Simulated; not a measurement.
# PbClF seen along its three axes

PbClF (space group P4/nmm, No. 129); a = 4.113 Å and c = 7.248 Å. The picture shows the structure after relaxing cell and atoms with PBE with D3(BJ) dispersion.

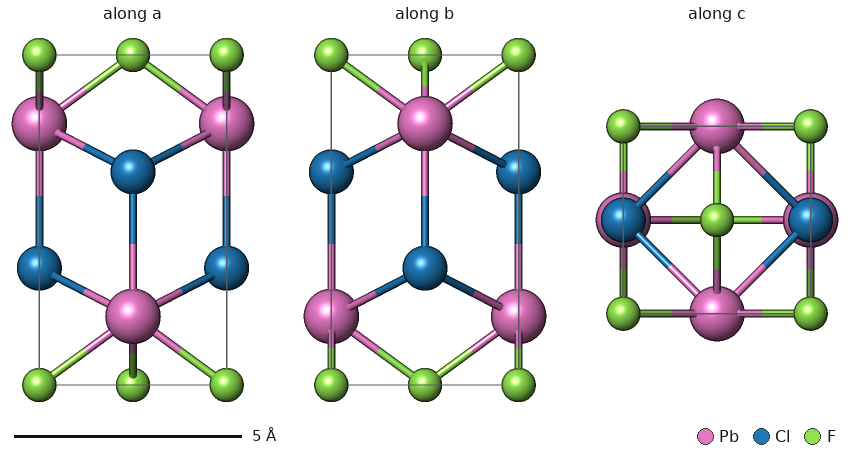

Down c the outline of the cell is a square, 4.11 Å on a side. The other two views show the cell's height c = 7.25 Å.

Atoms that lie behind one another merge in such a view: the 18 balls drawn show at 12 places down a, 12 places down b and 9 places down c.

Cost of the run (cell relaxation, PBE+D3(BJ), PbClF, 6 atoms, k-mesh 6×6×4, cutoff 420 eV): 11 s of wall time on 4 threads of Intel Xeon Platinum 8488C (Sapphire Rapids), shared host.
